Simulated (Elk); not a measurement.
# Dielectric function of AlP

AlP in the cubic space group F4̄3m, a = 5.463 Å. The run used PBEsol in Elk, from independent transitions between the bands, on a mesh of 15 × 15 × 15 k-points, with Lorentzian lines of 0.20 eV full width, widened afterwards by a Gaussian of 0.40 eV to dampen the ripples of the k-mesh.

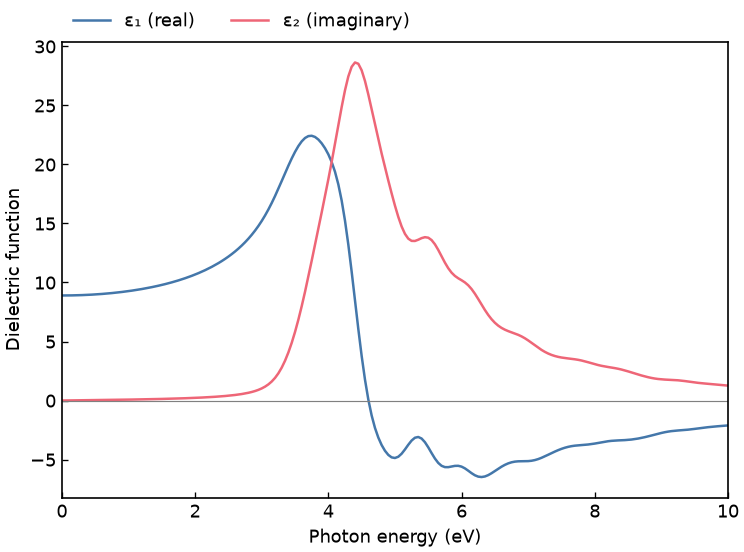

**What refractive index does the plot give for light well below the gap?** √8.89 = 2.98.

**At which photon energy is ε₂ largest?** At 4.4 eV.

Weak waves in the curves can still stem from the k-mesh. The attraction between electron and hole is left out; it would move strength to lower energies. Local fields are left out too. The smallest gap of all, 1.45 eV on the mesh, is indirect; the weak absorption that sets in there needs phonons and is missing here. PBEsol as a rule gives too small gaps, so direct absorption probably starts at a higher energy in the real crystal.

Unless a measurement is named, the values are calculated.

Wall times in the study that this comes from, which may hold more runs than are used here (Elk, PBEsol, LAPW, AlP, 2 atoms, k-mesh 15×15×15), all on 4 threads of Arm Neoverse V2, shared host:

| run | wall time |
| --- | --- |
| SCF | 16 s |
| independent-particle spectrum | 4.4 s |

Each time is that of one step. Some steps read the files of earlier runs, which need not all be listed here.
